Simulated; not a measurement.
**The cluster Pd3H2− (doublet): reading failed and doubtful runs**

Aim: try 3 inputs for the cluster Pd3H2− (doublet) as typed, read how each ends, and find what has to change.

Computed with an electronic-structure code, Gaussian basis. Level: the settings change from run to run.

2 further runs of the same task are left out: 2 set aside as unsound or not needed.

## 1. The molecule

The structure was relaxed beforehand with PBE-D4 in a triple-zeta def2 set. Pd takes a core potential in def2 sets; no spin-orbit term is included.

5 atoms, charge -1, spin multiplicity 2.

Atoms are counted from 1 here; the program's logs count them from 0.

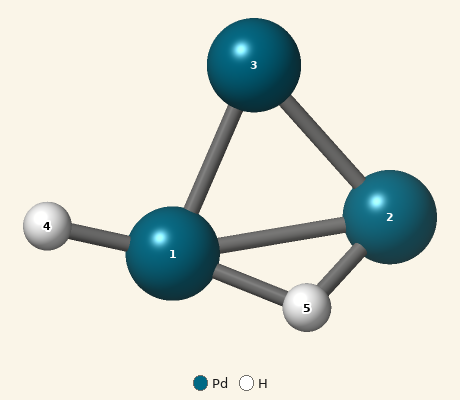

The structure; palladium blue, hydrogen white; atoms are numbered from 1 in the order of the file.

Geometry (Å):

```xyz
5
H2Pd3
Pd    0.4183    0.6801   -0.4242
Pd   -1.1727   -1.5498   -0.3353
Pd    0.4316   -0.8885    1.5670
H     1.5071    1.7617    0.0659
H    -1.1843   -0.0034   -0.8734
```

## 2. Input 1

Contents of in.yaml:

```yaml
crystal:
  periodic: [false, false, false]
  atoms:
    - {symbol: Pd, position_ang: [0.418281, 0.680077, -0.424168]}
    - {symbol: Pd, position_ang: [-1.172683, -1.549829, -0.335327]}
    - {symbol: Pd, position_ang: [0.431561, -0.888545, 1.566984]}
    - {symbol: H, position_ang: [1.507124, 1.761656, 0.065905]}
    - {symbol: H, position_ang: [-1.184283, -0.003368, -0.873394]}
basis:
  gaussian: {orbitals: def2-SVP, fitting: {mean_field: cc-pVTZ-jkfit}}
hamiltonian: {xc: {name: wB97}}
scf: {omitted_lower_state_checks: [starts]}
output: {forces: true}
```

On the command line:

```bash
> dft run in.yaml --threads 4 --pin off --events-out ev --progress --plain --max-ram 3916MiB
```

What it wrote:

```text
Functional definition: wB97
  name "wB97"
  cite "Chai & Head-Gordon, J. Chem. Phys. 128, 084106 (2008) doi:10.1063/1.2834918"
  cite "Becke, J. Chem. Phys. 107, 8554 (1997) doi:10.1063/1.475007"
  parameter omega = 0.4/bohr
  parameter cx1 = 1.13116
  parameter cx2 = -2.74915
  parameter cx3 = 12.0900
  parameter cx4 = -5.71642
  parameter css1 = -2.55352
  parameter css2 = 11.8926
  parameter css3 = -26.9452
  parameter css4 = 17.0927
  parameter cos1 = 3.99051
  parameter cos2 = -17.0066
  parameter cos3 = 1.07292
  parameter cos4 = 8.88211
  # The coefficients of nought are those of the uniform gas.
  exchange = spin_sum(e_x_unif_sr(omega)*poly(b97_u_x, 1, cx1, cx2, cx3, cx4)) + exact_x_lr(omega)
  correlation = spin_sum(e_c_pw_same_spin*poly(b97_u_same, 1, css1, css2, css3, css4))
      + integral(e_c_pw_opposite_spin*poly(b97_u_opposite, 1, cos1, cos2, cos3, cos4))
these checks for a lower state are left out or cut short: starts
Error: <dir> the basis set cc-pVTZ-JKFIT has no functions for Pd
```

Wall time 0.1 s (4 threads of Arm Neoverse V1, shared host).

Diagnosis: Refused before any calculation. The fitting set named has no entry for an element of this molecule. Cure: leave the fitting key out, or name a set that covers all elements and suits the basis. The input also asks for charge 0 and multiplicity 1, not those of the species named; set them back first.

## 3. Input 2

Contents of in.yaml:

```yaml
crystal:
  periodic: [false, false, false]
  atoms:
    - {symbol: Pd, position_ang: [0.250969, 0.476054, -0.296917]}
    - {symbol: Pd, position_ang: [-0.703610, -1.084881, -0.234729]}
    - {symbol: Pd, position_ang: [0.302093, -0.533127, 0.940191]}
    - {symbol: H, position_ang: [0.904274, 1.056994, 0.046134]}
    - {symbol: H, position_ang: [-0.828998, -0.002021, -0.524037]}
basis:
  gaussian: {orbitals: def2-SVPD, final_grid: {core_spheres: 8, valence_spheres: 7, degree: 23}}
total_charge: -1
magnetization: {spin_polarized: true, initial_magnetization: 1}
hamiltonian: {xc: {name: wB97X-V}, pseudopotentials: {relativity: scalar}}
scf: {lower_state_search: light}
```

Same command.

What it wrote:

```text
Functional definition: wB97X-V
  name "wB97X-V"
  cite "Mardirossian & Head-Gordon, Phys. Chem. Chem. Phys. 16, 9904 (2014) doi:10.1039/C3CP54374A"
  cite "Becke, J. Chem. Phys. 107, 8554 (1997) doi:10.1063/1.475007"
  cite "Vydrov & Van Voorhis, J. Chem. Phys. 133, 244103 (2010) doi:10.1063/1.3521275"
  parameter omega = 0.3/bohr
  parameter cx = 0.167
  parameter cx1 = 0.603
  parameter cx2 = 1.194
  parameter css0 = 0.556
  parameter css1 = -0.257
  parameter cos0 = 1.219
  parameter cos1 = -1.850
  parameter b = 6.0
  parameter c = 0.01
  exchange = spin_sum(e_x_unif_sr(omega)*poly(b97_u_x, 1 - cx, cx1, cx2)) + cx*exact_x_sr(omega) + exact_x_lr(omega)
  correlation = spin_sum(e_c_pw_same_spin*poly(b97_u_same, css0, css1))
      + integral(e_c_pw_opposite_spin*poly(b97_u_opposite, cos0, cos1)) + vv10(b, c)
1058 factors; their error is unknown
312 factors; integrals over basis functions are off by at most 6.3e-6 eV
mean field evaluation 1: about -10404.3320 eV, gradient 3.2e1 eV
mean field evaluation 2: about -10392.6026 eV, gradient 7.3e1 eV
mean field evaluation 4: about -10408.9909 eV, gradient 4.5e0 eV
mean field evaluation 8: about -10409.2459 eV, gradient 9.9e-1 eV
mean field evaluation 16: about -10410.0066 eV, gradient 5.4e-3 eV
mean field evaluation 32: about -10409.9949 eV, gradient 9.0e-1 eV
mean field -10410.00659345 eV, -382.5606861533 hartree, gradient 1.8e-5 eV, S^2 0.757797; 6 other end points of the search recorded, 0 dependent functions left out
reference -10410.00659342 eV, -382.5606861521 hartree; 29, 28 occupied and 89, 90 virtual orbitals, 1058 factors
Total energy: -10410.00659342 eV, -382.5606861521 hartree
Relativity: scalar
```

Wall time 20 s (4 threads of Arm Neoverse V1, shared host); peak memory 0.59 GiB.

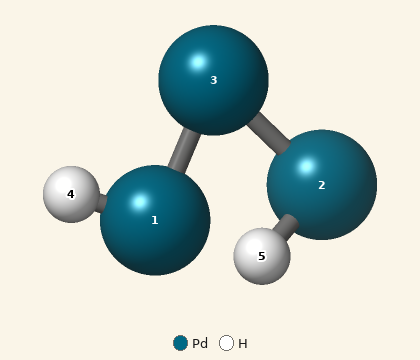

The geometry of this input.

**Diagnosis.** The run converged, but a converged run isn't a right one. The geometry is squeezed well below its size. The shortest distance is 0.94 Å (Pd1–H4), against 1.61 Å in the relaxed molecule. Its energy is no property of the relaxed molecule. Fix: use the relaxed coordinates.

## 4. Input 3

Contents of in.yaml:

```yaml
crystal:
  periodic: [false, false, false]
  atoms:
    - {symbol: Pd, position_ang: [0.418281, 0.680077, -0.424168]}
    - {symbol: Pd, position_ang: [-1.172683, -1.549829, -0.335327]}
    - {symbol: Pd, position_ang: [1.557124, 2.061656, 0.365905]}
    - {symbol: H, position_ang: [1.507124, 1.761656, 0.065905]}
    - {symbol: H, position_ang: [-1.184283, -0.003368, -0.873394]}
basis:
  gaussian: {orbitals: def2-SVPD}
hamiltonian: {xc: {name: rPW86-PBE}, dispersion: rvv10}
```

The command is unchanged.

What it wrote:

```text
Functional definition: rPW86-PBE+rVV10
  name "rPW86-PBE+rVV10"
  cite "Murray, Lee & Langreth, J. Chem. Theory Comput. 5, 2754 (2009) doi:10.1021/ct900365q"
  cite "Perdew, Burke & Ernzerhof, Phys. Rev. Lett. 77, 3865 (1996) doi:10.1103/PhysRevLett.77.3865"
  cite "Vydrov & Van Voorhis, J. Chem. Phys. 133, 244103 (2010) doi:10.1063/1.3521275"
  cite "Sabatini, Gorni & de Gironcoli, Phys. Rev. B 87, 041108(R) (2013) doi:10.1103/PhysRevB.87.041108"
  parent "pbe"
  exchange = rpw86_x
  correlation = pbe_c + rvv10(6.3, 0.0093)
998 factors; their error is unknown
mean field evaluation 1: about -10279.1820 eV, gradient 1.0e2 eV
mean field evaluation 2: about -9389.7763 eV, gradient 4.9e2 eV
mean field evaluation 4: about -10279.0745 eV, gradient 9.0e1 eV
mean field evaluation 8: about -10299.4542 eV, gradient 1.6e-2 eV
mean field evaluation 16: about -10293.4120 eV, gradient 3.9e1 eV
mean field evaluation 32: about -10297.5014 eV, gradient 9.0e0 eV
mean field -10299.43577778 eV, -378.4972836251 hartree, gradient 1.3e-5 eV, S^2 0.000000; 6 other end points of the search recorded, 0 dependent functions left out
reference -10299.43588675 eV, -378.4972876298 hartree; 28, 28 occupied and 90, 90 virtual orbitals, 998 factors
Total energy: -10299.43588675 eV, -378.4972876298 hartree
```

Wall time 12 s (4 threads of Arm Neoverse V1, shared host).

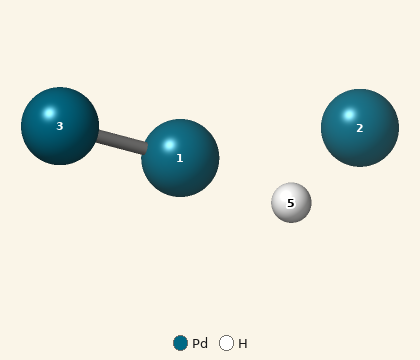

The geometry of this input.

Diagnosis: The run converged, but a converged run isn't a right one. One atom was put on top of another. The shortest distance is 0.43 Å (Pd3–H4), against 1.61 Å in the relaxed molecule. It also asks for charge 0 and multiplicity 1, another species or state than the molecule above. Its energy is no property of the relaxed molecule. To mend it, restore the atom's position, and set charge and spin to those of the species named.

## 5. Summary

```
input                level      ended                                                               cause   time
    1        wB97/def2-SVP    refused  the fitting set named has no entry for an element of this molecule  0.1 s
    2    wB97X-V/def2-SVPD  converged                        the geometry is squeezed well below its size   20 s
    3  rPW86-PBE/def2-SVPD  converged                                  one atom was put on top of another   12 s
```

1 refused, 2 converged. A refusal costs next to no computing time. The dangerous case is the input that converges on a wrong geometry, charge, spin, basis or grid: often only a look at the input shows it.
